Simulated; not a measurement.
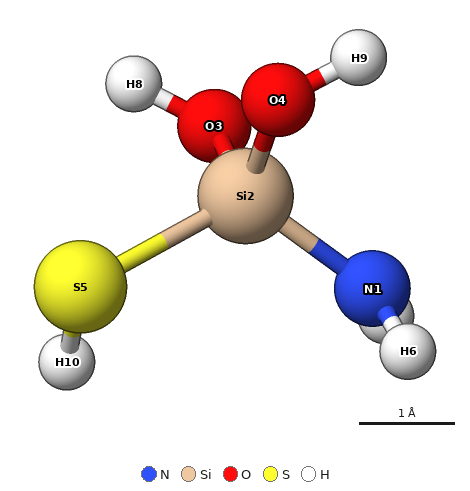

**Figure 1.** The structure as given in the input (ball-and-stick view, seen at a tilt; atoms are numbered from 1 in the order of the input).

## Run report: SiNH$_{5}$SO$_{2}$, single-point calculation

The run: single-point calculation of SiNH$_{5}$SO$_{2}$, SMILES N[Si](O)(O)S. Method and program: RKS B97M-V/aug-cc-pVDZ.

The geometry comes from this level: PBE0-D4/def2-TZVP. Figures and captions count atoms from 1; the log counts them from 0 in places.

### Input file
```yaml
crystal:
  periodic: [false, false, false]
  atoms:
    - {symbol: N, position_ang: [-1.185796, -0.324689, -0.802907]}
    - {symbol: Si, position_ang: [0.084334, 0.035427, 0.264555]}
    - {symbol: O, position_ang: [1.033179, -1.295582, 0.145415]}
    - {symbol: O, position_ang: [-0.473055, 0.355770, 1.768412]}
    - {symbol: S, position_ang: [1.208623, 1.817276, -0.084032]}
    - {symbol: H, position_ang: [-1.888521, 0.359114, -1.027047]}
    - {symbol: H, position_ang: [-1.033463, -0.976063, -1.554814]}
    - {symbol: H, position_ang: [1.913566, -1.213538, 0.515110]}
    - {symbol: H, position_ang: [-1.144713, -0.244164, 2.098890]}
    - {symbol: H, position_ang: [1.569046, 1.435247, -1.320683]}
basis:
  gaussian: {orbitals: aug-cc-pVDZ, final_grid: {core_spheres: 20, valence_spheres: 16, degree: 47}}
hamiltonian: {xc: {name: B97M-V}}
output: {forces: true}
```

Run on 4 threads of Arm Neoverse V1, 23 GiB of memory available, shared host.

Launch command:
```bash
dft run in.yaml --threads 4 --pin off --events-out ev --progress --plain --max-ram 10444MiB
```

### Log
```
Functional definition: B97M-V
  name "B97M-V"
  cite "Mardirossian & Head-Gordon, J. Chem. Phys. 142, 074111 (2015) doi:10.1063/1.4907719"
  cite "Becke, J. Chem. Phys. 107, 8554 (1997) doi:10.1063/1.475007"
  cite "Vydrov & Van Voorhis, J. Chem. Phys. 133, 244103 (2010) doi:10.1063/1.3521275"
  # Of w^i u^j: cxij and so on, Table III.
  parameter cx00 = 1.000
  parameter cx01 = 1.308
  parameter cx02 = 1.901
  parameter cx10 = 0.416
  parameter cx11 = 3.070
  parameter css00 = 1.000
  parameter css02 = -1.855
  parameter css10 = -5.668
  parameter css32 = -20.497
  parameter css42 = -20.364
  parameter cos00 = 1.000
  parameter cos01 = 1.573
  parameter cos03 = -6.298
  parameter cos10 = 2.535
  parameter cos32 = -6.427
  parameter b = 6.0
  parameter c = 0.01
  gx(w, u) = cx00 + cx01*u + cx02*u^2 + (cx10 + cx11*u)*w
  gss(w, u) = css00 + css02*u^2 + css10*w + (css32*w^3 + css42*w^4)*u^2
  gos(w, u) = cos00 + cos01*u + cos03*u^3 + cos10*w + cos32*w^3*u^2
  exchange = spin_sum(e_x_unif_s*gx(b97_w, b97_u_x))
  correlation = spin_sum(e_c_pw_mod_same_spin*gss(b97_w, b97_u_same))
      + integral(e_c_pw_mod_opposite_spin*gos(b97_w_opposite, b97_u_opposite)) + vv10(b, c)
1563 factors; their error is unknown
mean field evaluation 1: about -24361.2273 eV, gradient 9.5e1 eV
mean field evaluation 2: about -24318.3269 eV, gradient 1.6e2 eV
mean field evaluation 4: about -24377.5051 eV, gradient 9.3e0 eV
mean field evaluation 8: about -24377.7578 eV, gradient 2.8e-1 eV
mean field evaluation 16: about -24377.7032 eV, gradient 1.3e-4 eV
mean field -24377.70323177 eV, -895.8640699670 hartree, gradient 4.3e-5 eV, S^2 0.000000; 0 other end points of the search recorded, 0 dependent functions left out
the calculation of the forces begins
reference -24377.70333430 eV, -895.8640737347 hartree; 29, 29 occupied and 139, 139 virtual orbitals, 1563 factors
Total energy: -24377.70333430 eV, -895.8640737347 hartree
Atom 0 at    -1.185796    -0.324689    -0.802907 Å, force    -0.455580    -0.258454    -0.262217 eV/Å
Atom 1 at     0.084334     0.035427     0.264555 Å, force     0.090282     0.613143    -0.521592 eV/Å
Atom 2 at     1.033179    -1.295582     0.145415 Å, force     0.643864    -0.917915    -0.121672 eV/Å
Atom 3 at    -0.473055     0.355770     1.768412 Å, force    -0.409143     0.267262     1.074753 eV/Å
Atom 4 at     1.208623     1.817276    -0.084032 Å, force     0.088064     0.304480     0.202658 eV/Å
Atom 5 at    -1.888521     0.359114    -1.027047 Å, force     0.026647    -0.026325    -0.052279 eV/Å
Atom 6 at    -1.033463    -0.976063    -1.554814 Å, force    -0.021147     0.054565    -0.057125 eV/Å
Atom 7 at     1.913566    -1.213538     0.515110 Å, force    -0.072734     0.002093    -0.016690 eV/Å
Atom 8 at    -1.144713    -0.244164     2.098890 Å, force     0.046552     0.021569    -0.043040 eV/Å
Atom 9 at     1.569046     1.435247    -1.320683 Å, force     0.063195    -0.060418    -0.202796 eV/Å
Dipole moment:    -0.155745    -0.257502    -0.239203 e Å
```

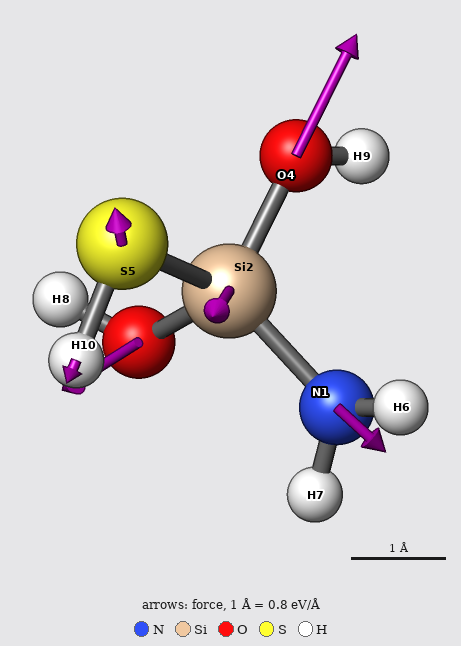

**Figure 2.** Forces on the atoms as pink arrows (ball-and-stick view, seen at a tilt; atoms are numbered from 1 in the order of the input); the smallest are left out. The largest act on O4 (1.18 eV/Å); O3 (1.13 eV/Å); Si2 (0.81 eV/Å); N1 (0.59 eV/Å), among others. The geometry is not a stationary point of this energy.

### Key numbers

| quantity | value |
| --- | --- |
| outcome | converged |
| total energy | −24377.7033 eV |
| SCF solution under orbital rotations | stable |
| largest force (length of the vector) | 1.181 eV/Å |
| dipole moment | 1.85 D |
| wall time | 8 s (CPU time 31 s) |
| peak memory | 0.32 GiB |
